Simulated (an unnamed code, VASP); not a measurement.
## Cross-check of CuSnTe2 between VASP and the unnamed code

Wanted: the spread between two codes on one cell, functional and k mesh. The structure shown is the end of the VASP relaxation below.

Program: the unnamed code. Level of theory: plane waves, with VASP 6.6.1 beside it; single point at PBE. Results are calculated unless marked as measured.

## (1) The structure

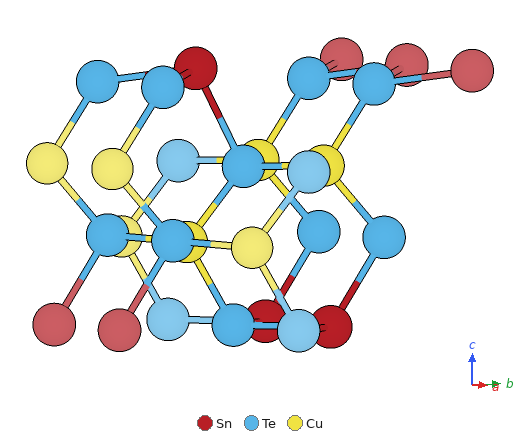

Start, viewed from the side, with the c axis up; tin red, tellurium blue, copper yellow. Some periodic images of atoms are drawn too.

The cell holds 8 atoms: 2 Sn, 4 Te and 2 Cu. Its edges and angles: a = 4.410 Å, b = 6.114 Å, c = 21.547 Å, α = 90.0°, β = 90.0°, γ = 90.0°. It derives from Cu2SnTe3. The (0 1 0) slab of Cu2SnTe3, cut from the database cell (so at first; earlier steps may have moved the atoms). Vacuum lies along c.

As a file:

```cif
data_structure
_symmetry_space_group_name_H-M 'P 1'
_symmetry_Int_Tables_number 1
_cell_length_a 4.4099
_cell_length_b 6.1137
_cell_length_c 21.5468
_cell_angle_alpha 90.000
_cell_angle_beta 90.000
_cell_angle_gamma 90.000
_cell_volume 580.92
loop_
_atom_site_label
_atom_site_type_symbol
_atom_site_fract_x
_atom_site_fract_y
_atom_site_fract_z
_atom_site_occupancy
Sn1 Sn 0.00000 0.76615 0.34808 1
Sn2 Sn 0.50000 0.28111 0.66605 1
Te3 Te 0.50000 0.45945 0.34808 1
Te4 Te 0.00000 0.01875 0.45764 1
Te5 Te 0.50000 0.50750 0.54406 1
Te6 Te 0.00000 0.97150 0.64740 1
Cu7 Cu 0.50000 0.23945 0.45157 1
Cu8 Cu 0.00000 0.73251 0.54747 1
```

## (2) VASP: relaxation, PBE

This run makes the geometry at which the two programs are then compared.

Lines of VASP's logs that name or quote its potential files are left out.

INCAR reads:

```
SYSTEM = CuSnTe2
PREC = Normal
ENCUT = 300
EDIFF = 1E-05
NELM = 120
ISMEAR = 0
SIGMA = 0.05
LREAL = .FALSE.
ALGO = Fast
GGA = PE
NBANDS = 35
LORBIT = 11
LWAVE = .FALSE.
LCHARG = .FALSE.
NCORE = 2
IBRION = 2
NSW = 40
ISIF = 2
EDIFFG = -0.03
POTIM = 0.4
MAXMIX = 40
IDIPOL = 3
LDIPOL = .TRUE.
DIPOL = 0.5 0.5 0.5
```

POSCAR reads:

```
CuSnTe2
1.0
    4.4099100000      0.0000000000      0.0000000000
    0.0000000000      6.1136680000      0.0000000000
    0.0000000000      0.0000000000     21.5467730000
Sn Te Cu
2 4 2
Selective dynamics
Direct
    0.0000000000      0.7661530000      0.3480799700  F F F
    0.5000000000      0.2661530000      0.6519200300  T T T
    0.5000000000      0.4594480000      0.3480799700  F F F
    0.0000000000      0.0187500000      0.4576386200  F F F
    0.5000000000      0.5187500000      0.5423613800  T T T
    0.0000000000      0.9594480000      0.6519200300  T T T
    0.5000000000      0.2394505000      0.4515724500  F F F
    0.0000000000      0.7394505000      0.5484275500  T T T
```

KPOINTS reads:

```
Automatic mesh
0
Gamma
4 3 1
0 0 0
```

Potentials, in the order of the species: Sn, Te and Cu (PBE family, release 64).

Command:

```console
mpirun -np 2 vasp_std
```

Numbers of over 12 decimals in the logs are rounded to 6 here.

The program printed:

```text
[banner, memory and clock lines left out]
running    2 mpi-ranks, on    1 nodes
 distrk:  each k-point on    2 cores,    1 groups
 distr:  one band on    2 cores,    1 groups

 POSCAR found type information on POSCAR SnTeCu
 POSCAR found :  3 types and       8 ions
 LDA part: xc-table for (Slater+PW92), standard interpolation
 POSCAR, INCAR and KPOINTS ok, starting setup
 FFT: planning ... GRIDC
 FFT: planning ... GRID_SOFT
 FFT: planning ... GRID
 WAVECAR not read
 entering main loop
       N       E                     dE             d eps       ncg     rms          rms(c)
DAV:   1     0.313658217513E+03    0.31366E+03   -0.13184E+04   420   0.771E+02
DAV:   2     0.104356224861E+02   -0.30322E+03   -0.28734E+03   456   0.226E+02
DAV:   3    -0.276001720934E+02   -0.38036E+02   -0.37054E+02   552   0.904E+01
DAV:   4    -0.299971616856E+02   -0.23970E+01   -0.23769E+01   608   0.265E+01
DAV:   5    -0.300699721683E+02   -0.72810E-01   -0.72727E-01   624   0.433E+00    0.157E+01
RMM:   6    -0.323206814108E+02   -0.22507E+01   -0.56615E+01   430   0.723E+01    0.132E+01
RMM:   7    -0.281038619483E+02    0.42168E+01   -0.17307E+01   420   0.485E+01    0.451E+00
RMM:   8    -0.284129178914E+02   -0.30906E+00   -0.41134E+00   420   0.206E+01    0.612E+00
RMM:   9    -0.279874386020E+02    0.42548E+00   -0.20266E+00   421   0.169E+01    0.140E+00
RMM:  11    -0.279711506595E+02    0.28876E-01   -0.26292E-02   479   0.928E-01    0.101E+00
RMM:  12    -0.279752564969E+02   -0.41058E-02   -0.71115E-03   549   0.449E-01    0.112E+00
RMM:  13    -0.279568966820E+02    0.18360E-01   -0.34853E-02   548   0.127E+00    0.513E-01
RMM:  14    -0.279549251363E+02    0.19715E-02   -0.43933E-03   455   0.536E-01    0.285E-01
RMM:  15    -0.279550030187E+02   -0.77882E-04   -0.32312E-03   533   0.212E-01    0.199E-01
RMM:  16    -0.279550441590E+02   -0.41140E-04   -0.26947E-04   451   0.715E-02    0.196E-01
RMM:  17    -0.279552225579E+02   -0.17840E-03   -0.38953E-04   422   0.148E-01    0.975E-02
RMM:  18    -0.279552044733E+02    0.18085E-04   -0.15050E-04   428   0.883E-02    0.561E-02
RMM:  19    -0.279552403388E+02   -0.35866E-04   -0.87446E-05   390   0.411E-02    0.433E-02
RMM:  20    -0.279553011882E+02   -0.60849E-04   -0.75381E-05   392   0.711E-02    0.435E-02
RMM:  21    -0.279553200514E+02   -0.18863E-04   -0.31684E-05   324   0.563E-02    0.405E-02
RMM:  22    -0.279553359874E+02   -0.15936E-04   -0.12751E-05   262   0.150E-02    0.370E-02
RMM:  23    -0.279553501559E+02   -0.14168E-04   -0.38119E-06   256   0.138E-02    0.330E-02
RMM:  24    -0.279553552811E+02   -0.51252E-05   -0.18415E-06   223   0.125E-02
   1 F= -.27955355E+02 E0= -.27946814E+02  d E =-.279554E+02
[... from here on, the cycles between the ionic steps are left out ...]
   2 F= -.27982251E+02 E0= -.27973509E+02  d E =-.268957E-01
   3 F= -.28016220E+02 E0= -.28009280E+02  d E =-.608643E-01
   4 F= -.28024832E+02 E0= -.28018194E+02  d E =-.861269E-02
   5 F= -.28037406E+02 E0= -.28032033E+02  d E =-.211865E-01
   6 F= -.28046515E+02 E0= -.28041444E+02  d E =-.910912E-02
   7 F= -.28059694E+02 E0= -.28055281E+02  d E =-.222879E-01
   8 F= -.28059837E+02 E0= -.28055404E+02  d E =-.224311E-01
   9 F= -.28063360E+02 E0= -.28058766E+02  d E =-.352278E-02
  10 F= -.28064105E+02 E0= -.28059351E+02  d E =-.426801E-02
  11 F= -.28064116E+02 E0= -.28059349E+02  d E =-.427847E-02
 curvature:  -5.01 expect dE=-0.462E-03 dE for cont linesearch -0.544E-08
 trial: gam= 0.01364 g(F)=  0.922E-04 g(S)=  0.000E+00 ort = 0.187E-05 (trialstep = 0.349E+01)
 search vector abs. value=  0.929E-04
 bond charge predicted
       N       E                     dE             d eps       ncg     rms          rms(c)
DAV:   1    -0.280643044283E+02   -0.19325E-03   -0.42850E-02   432   0.921E-01    0.609E-02
RMM:   2    -0.280643556189E+02   -0.51191E-04   -0.78624E-04   429   0.183E-01    0.303E-02
RMM:   3    -0.280643859850E+02   -0.30366E-04   -0.27119E-04   465   0.901E-02    0.269E-02
RMM:   4    -0.280643951568E+02   -0.91718E-05   -0.23015E-05   279   0.353E-02
  12 F= -.28064395E+02 E0= -.28059623E+02  d E =-.279535E-03
 trial-energy change:   -0.000280  1 .order   -0.000261   -0.000322   -0.000199
 step:   9.1596(harm=  9.1596)  dis= 0.01070  next Energy=   -28.064538 (dE=-0.422E-03)
 reached required accuracy - stopping structural energy minimisation
```

From OUTCAR (step 2):

```text
ion  position               nearest neighbor table
   1  0.000  0.766  0.348-   4 2.82   3 2.89   3 2.89
   2  0.500  0.266  0.652-   5 2.82   6 2.89   6 2.89
   3  0.500  0.459  0.348-   7 2.60   1 2.89   1 2.89
   4  0.000  0.019  0.458-   7 2.59   7 2.59   8 2.60   1 2.82
   5  0.500  0.519  0.542-   8 2.59   8 2.59   7 2.60   2 2.82
   6  0.000  0.959  0.652-   8 2.60   2 2.89   2 2.89
   7  0.500  0.239  0.452-   4 2.59   4 2.59   5 2.60   3 2.60
   8  0.000  0.739  0.548-   5 2.59   5 2.59   4 2.60   6 2.60

  LATTYP: Found a simple orthorhombic cell.
 ALAT       =     4.4099100000
 B/A-ratio  =     1.3863475672
 C/A-ratio  =     4.8859892832

 Subroutine GETGRP returns: Found  4 space group operations
 (whereof  2 operations were pure point group operations)

The static configuration has the point symmetry C_1h.
 The point group associated with its full space group is C_2v.

 Found      6 irreducible k-points:

   k-points           NKPTS =      6   k-points in BZ     NKDIM =      6   number of bands    NBANDS=     35

   dimension x,y,z NGX =    20 NGY =   28 NGZ =   96
   dimension x,y,z NGXF=    40 NGYF=   56 NGZF=  192

   ENCUT  =  300.0 eV  22.05 Ry    4.70 a.u.   6.23  8.63 30.43*2*pi/ulx,y,z

   NELECT =      54.0000    total number of electrons

 k-points in reciprocal lattice and weights: Automatic mesh
   0.00000000  0.00000000  0.00000000       0.083
   0.25000000  0.00000000  0.00000000       0.167
   0.50000000  0.00000000  0.00000000       0.083
   0.00000000  0.33333333  0.00000000       0.167
   0.25000000  0.33333333  0.00000000       0.333
   0.50000000  0.33333333  0.00000000       0.167

 dipolmoment           0.000000      0.000000      0.019054 electrons x Angstroem

 average (electrostatic) potential at core
       1 -50.2590       2 -50.0032       3 -95.1431       4 -95.3127       5 -95.0358
       6 -94.7628       7 -71.8984       8 -71.7838

 E-fermi :  -1.0141

 k-point     1 :       0.0000    0.0000    0.0000
  band No.  band energies     occupation
    ...
     21      -2.5109      2.00000
     22      -2.4061      2.00000
     23      -2.2480      2.00000
     24      -2.0422      2.00000
     25      -1.5652      2.00000
     26      -0.7326      0.00000
     27      -0.5116      0.00000
     28      -0.3070      0.00000
     29       0.7171      0.00000
     30       1.0418      0.00000
    ...

 k-point     2 :       0.2500    0.0000    0.0000
  band No.  band energies     occupation
    ...
     23      -2.4421      2.00000
     24      -2.0659      2.00000
     25      -2.0001      2.00000
     26      -1.5686      2.00000
     27      -1.2421      2.00000
     28      -0.5421      0.00000
     29       0.9970      0.00000
     30       1.4891      0.00000
     31       1.6290      0.00000
     32       1.7171      0.00000
    ...

 k-point     3 :       0.5000    0.0000    0.0000
  band No.  band energies     occupation
    ...
     24      -2.4804      2.00000
     25      -2.0399      2.00000
     26      -1.8117      2.00000
     27      -1.4324      2.00000
     28      -1.1976      2.00000
     29       0.7721      0.00000
     30       1.0078      0.00000
     31       1.1366      0.00000
     32       1.4091      0.00000
     33       2.1028      0.00000
    ...

  Total       -2.8972178     -2.3371704      0.3797356      0.0000000      0.6143033      0.0000000
  in kB       -7.9905730     -6.4459532      1.0473168      0.0000000      1.6942582      0.0000000
  external PRESSURE =      -4.4630698 kB  Pullay stress =       0.0000000 kB

  energy-cutoff  :      300.00
  volume of cell :      580.92
      direct lattice vectors                 reciprocal lattice vectors
     4.409910000  0.000000000  0.000000000     0.226761997  0.000000000  0.000000000
     0.000000000  6.113668000  0.000000000     0.000000000  0.163567927  0.000000000
     0.000000000  0.000000000 21.546773000     0.000000000  0.000000000  0.046410662

 POSITION                                       TOTAL-FORCE (eV/Angst)
 -----------------------------------------------------------------------------------
      0.00000      4.68401      7.50000         0.000000      0.017582     -0.593198
      2.20495      1.71862     14.35114         0.000000      0.024833     -0.011088
      2.20495      2.80891      7.50000         0.000000     -0.187803      0.144025
      0.00000      0.11463      9.86064         0.000000      0.066849      0.443336
      2.20495      3.10271     11.72274         0.000000      0.014562     -0.010569
      0.00000      5.93945     13.94928         0.000000      0.014627     -0.007637
      2.20495      1.46392      9.72993         0.000000      0.041481      0.024980
      0.00000      4.47835     11.79631         0.000000      0.007869      0.010151
 -----------------------------------------------------------------------------------
    total drift:                               -0.000000     -0.002783      0.011499

  FREE ENERGIE OF THE ION-ELECTRON SYSTEM (eV)
  ---------------------------------------------------
  free  energy   TOTEN  =       -28.0643951568 eV

  energy  without entropy=      -28.0548511754  energy(sigma->0) =      -28.05962317

 reached required accuracy - stopping structural energy minimisation

 vacuum level on the upper side and lower side of the slab         3.715         3.598

 total charge
# of ion       s       p       d       tot
------------------------------------------
    1        1.532   1.276   0.100   2.908
    2        1.563   1.178   0.084   2.825
    3        1.383   1.959   0.026   3.368
    4        1.368   1.970   0.045   3.383
    5        1.360   1.978   0.039   3.377
    6        1.375   1.971   0.024   3.370
    7        0.400   0.324   9.199   9.922
    8        0.399   0.312   9.196   9.907
--------------------------------------------------
tot          9.379  10.968  18.712  39.060

[... 3 further parts left out ...]
```

CONTCAR:

```
CuSnTe2
   1.00000000000000
     4.4099100000000000    0.0000000000000000    0.0000000000000000
     0.0000000000000000    6.1136679999999997    0.0000000000000000
     0.0000000000000000    0.0000000000000000   21.5467730000000017
  Sn              Te              Cu
     2     4     2
Selective dynamics
Direct
     0.0000000000000000    0.7661530000000027    0.3480799700000006   F   F   F
     0.5000000000000000    0.2811110971387782    0.6660456988840391   T   T   T
     0.5000000000000000    0.4594480000000019    0.3480799700000006   F   F   F
     0.0000000000000000    0.0187499999999972    0.4576386199999973   F   F   F
     0.5000000000000000    0.5075033992461015    0.5440602388959702   T   T   T
     0.0000000000000000    0.9715040242858738    0.6473954900170121   T   T   T
     0.5000000000000000    0.2394504999999967    0.4515724500000005   F   F   F
     0.0000000000000000    0.7325143692947252    0.5474746450656290   T   T   T
```

(Continued in part 2 of 2.)

[Lines on the potential files, build, host, timing and source positions are cut from VASP's logs without a mark.]

[Logs are printed without paths, hosts, clocks, repeated set-up lines and the standing remarks that a program may print on its own settings, such as how far it seeks lower states.]

[Hosts, paths, dates, database ids (printed as entryN), source tags and the programs' standing remarks are cut or masked in the printed files.]
